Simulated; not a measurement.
# SrLaNiO4: parallel and opposed starts, part 2 of 2

Aim: find out whether SrLaNiO4 carries moments, and which collinear order costs least.

Plane-wave spin-polarised DFT; first run at LDA with U = 6 eV on Ni d; each input names its own settings.

So far, largest site moment (μB): step 2 (run 1 (ferro +)) 1.21; step 3 (start 2: antiferro q=(0,0,1/2) +−) 1.05.

**4. Run 3 (antiferro q=(0,1/2,0) +−)**

Level of this step: LDA with U = 6 eV on Ni d; plane-wave spin-polarised DFT, collinear, default PAW files, self-consistent single point.

A self-consistent run from these starting moments shows which magnetic state they lead to.

To compare like with like, the orbital state of the lowest run so far is carried over.

This order needs a doubled cell of 14 atoms.

This run holds the same structure in another cell (b 6.809 → 13.618 Å, c 13.618 → 6.809 Å).

The input, input.yaml:

```yaml
crystal:
  lattice:
    - [-1.932012, 1.932012, 6.236601]
    - [3.864024, -3.864024, 12.473202]
    - [1.932012, 1.932012, -6.236601]
  atoms:
    - { symbol: Sr, position: [0.360131, 0.1800655, 0.0] }
    - { symbol: Sr, position: [0.360131, 0.6800655, 0.0] }
    - { symbol: La, position: [0.639448, 0.319724, 0.0] }
    - { symbol: La, position: [0.639448, 0.819724, 0.0] }
    - { symbol: Ni, position: [0.996774, 0.498387, 0.0], spin: 2.0 }
    - { symbol: Ni, position: [0.996774, 0.998387, 0.0], spin: -2.0 }
    - { symbol: O, position: [0.163223, 0.0816115, 0.0] }
    - { symbol: O, position: [0.163223, 0.5816115, 0.0] }
    - { symbol: O, position: [0.828714, 0.414357, 0.0] }
    - { symbol: O, position: [0.828714, 0.914357, 0.0] }
    - { symbol: O, position: [0.505856, 0.002928, 0.5] }
    - { symbol: O, position: [0.505856, 0.502928, 0.5] }
    - { symbol: O, position: [0.005856, 0.252928, 0.5] }
    - { symbol: O, position: [0.005856, 0.752928, 0.5] }
magnetization:
  spin_polarized: true
kpoints:
  mp_grid: { grid: [10, 5, 10] }
hamiltonian:
  xc: lda
  hubbard:
    occupation_matrices:
      a2_more:
        matrix:
          - [0.9103, 0.0, 0.0, 0.0, 0.0]
          - [0.0, 0.996, 0.0, 0.0, 0.0]
          - [0.0, 0.0, 0.996, 0.0, 0.0]
          - [0.0, 0.0, 0.0, 0.8733, 0.0]
          - [0.0, 0.0, 0.0, 0.0, 0.9958]
      a2_less:
        matrix:
          - [0.2883, 0.0, 0.0, 0.0, 0.0]
          - [0.0, 0.9944, 0.0, 0.0, 0.0]
          - [0.0, 0.0, 0.9944, 0.0, 0.0]
          - [0.0, 0.0, 0.0, 0.2779, 0.0]
          - [0.0, 0.0, 0.0, 0.0, 0.9952]
    sites:
      - { site: 4, l: d, u_eff: 6.0, starting_ns: [{ spin: up, occupation_matrix: a2_more }, { spin: down, occupation_matrix: a2_less }] }
      - { site: 5, l: d, u_eff: 6.0, starting_ns: [{ spin: up, occupation_matrix: a2_less }, { spin: down, occupation_matrix: a2_more }] }
    projectors: ortho-atomic
scf:
  occupations: { method: fermi_dirac, width: 0.05 }
  lower_state_search: "off"
checkpoint:
  write: ground.run
  compress: false
  write_wavefunctions: false
  write_every: 100000
```

Run with:

```
$ dft run input.yaml --threads 4 --pin off --max-ram 8192MiB --backend cpu --events-out ev --progress --plain --runs-dir out
```

Numbers of over 12 decimals in the logs are rounded to 6 here.

The log of the run:

```text
[...]
Crystal: 14 atoms, lattice volume = 186.233 Å³
Basis set: ecut = 420 eV, 3677 PW (Γ), FFT grids on a1+a3, a2+2a3, a3
Bands: 79, of which v1, the nominal top of the filled ones, is band 63 counted from 1 (62 counted from 0)
Symmetry: 2 space group operations
[...]
k-points: 141 of 500 (time reversal used)
[...]
Free energy (F): -35038.532241 eV
[...]
Internal energy: -35038.502198 eV  (E = F + TS)
E sigma→0 (E₀):  -35038.517219 eV
Entropy (-TS):   -0.030043 eV (-2.146 meV/atom)
Fermi energy:    10.079064 eV
[...]
--- Specified on-site occupations, and those of the state reported ---
  electrons in the specified blocks: 16.6432 specified, 16.7163 found
[...]
Occupation matrices written to <dir>
[key lines of the parts left out:]
SCF converged after 22 iterations
Magnetization: 0.0000 μB (63.0000 up, 63.0000 down)
```

Wall time 92 s (4 threads of Intel Xeon Platinum 8488C (Sapphire Rapids), shared host); peak memory 3.1 GiB; 5.9 min of CPU time.

Site moment by atom:

| atom | site moment (μB) |
| --- | --- |
| Sr1 | 0.00 |
| Sr2 | 0.00 |
| La3 | 0.00 |
| La4 | 0.00 |
| Ni5 | 1.13 |
| Ni6 | -1.13 |
| O7 | 0.04 |
| O8 | -0.04 |
| O9 | -0.05 |
| O10 | 0.05 |
| O11 | 0.07 |
| O12 | -0.07 |
| O13 | -0.01 |
| O14 | 0.01 |

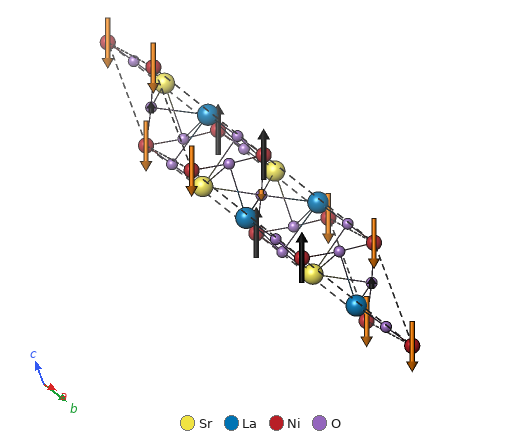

Site moment as arrows, the longest 1.13 μB. Up and down stand for the sign. Arrows give size and sign along the axis of quantisation, drawn up and down the page. Each arrow also spans its atom, so small moments look longer than they are. The two directions have two colours. Some periodic images of atoms are drawn too.

The run ends antiferromagnetic, with moments up to 1.13 μB, 19.7 meV an atom above the first run in free energy.

**5. The states side by side**

Lowest of the starts tried; no proof of the ground state. Ranking, by row:

| typed order | final state | order kept | energy over the lowest (meV an atom) | energy (meV a magnetic atom) | largest moment (μB) | net moment (μB a cell) | atoms |
| --- | --- | --- | --- | --- | --- | --- | --- |
| ferro + | ferromagnetic | yes | 0 | 0 | 1.213 | 1 | 7 |
| antiferro q=(0,1/2,0) +- | antiferromagnetic | yes | 19.65 | 137.6 | 1.129 | 0 | 14 |
| antiferro q=(0,0,1/2) +- | antiferromagnetic | yes | 42.16 | 295.1 | 1.048 | 0 | 14 |

**6. Do the couplings give these energies?**

Couplings from a run on the lowest state (constrained moments), the nearest shells, then any above a tenth of the largest J:

| pair | distance (Å) | mean J (meV) | range within the shell (meV) |
| --- | --- | --- | --- |
| Ni–Ni | 3.86 | 32.6 | 0 |
| Ni–Ni | 5.46 | -4.14 | 0 |
| Ni–Ni | 6.81 | 0.155 | 0 |
| Ni–Ni | 7.73 | -1.22 | 0 |
| Ni–Ni | 8.64 | 0.360 | 0 |
| Ni–Ni | 8.73 | 0.0155 | 0 |
| Ni–Ni | 10.30 | -0.00334 | 0 |
| Ni–Ni | 10.93 | -0.0311 | 0 |

With E = −Σ J e·e over ordered pairs, summed pair by pair out to 11.59 Å, the orders cost (meV a magnetic atom):

| typed order | self-consistent | from the couplings |
| --- | --- | --- |
| ferro + | 0.0 | 0.0 |
| antiferro q=(0,1/2,0) +- | 137.6 | 95.7 |
| antiferro q=(0,0,1/2) +- | 295.1 | 256.1 |

**7. What came out**

| Property | Result |
| --- | --- |
| lowest state found | ferromagnetic (typed ferro +) |
| largest site moment in that state | 1.21 μB |
| net moment a cell in that state | 1 μB |
| next state | antiferromagnetic, 138 meV a magnetic atom higher |

What this shows: Of the runs that finished, the ferromagnetic state from the start «ferro +» lies lowest, with moments up to 1.21 μB, 138 meV a magnetic atom below the next, an antiferromagnetic state. The couplings rank the orders as the self-consistent runs do; the largest miss is 41.9 meV, on an order at 138 meV.

What this leaves open: Only free energies at a smearing of 0.05 eV are compared; with states at the Fermi level the differences shift at zero width. Only 3 distinct end states were reached, which is no proof of the ground state: further patterns and wavevectors are not in the ranking. The cell is a computed entry of a database, at its computed volume; whether it is the phase that this substance takes at low temperature was not checked, so the results belong to this structure alone. This state has no gap, for one spin at least. Whether the real crystal is a metal was not checked: correlation or a distortion that this level or cell lacks can open a gap in such compounds, and a U can create order in a metal.

[Logs and program files are shortened in this print: banners, set-up blocks, solver, clock and traceback lines can be left out without a mark of their own.]

[Logs are printed without paths, hosts, clocks, repeated set-up lines and the standing remarks that a program may print on its own settings, such as how far it seeks lower states.]

[Hosts, paths, dates, database ids (printed as entryN), source tags and the programs' standing remarks are cut or masked in the printed files.]

[Where a cell is said to come from a database of computed structures, the database is the Materials Project.]
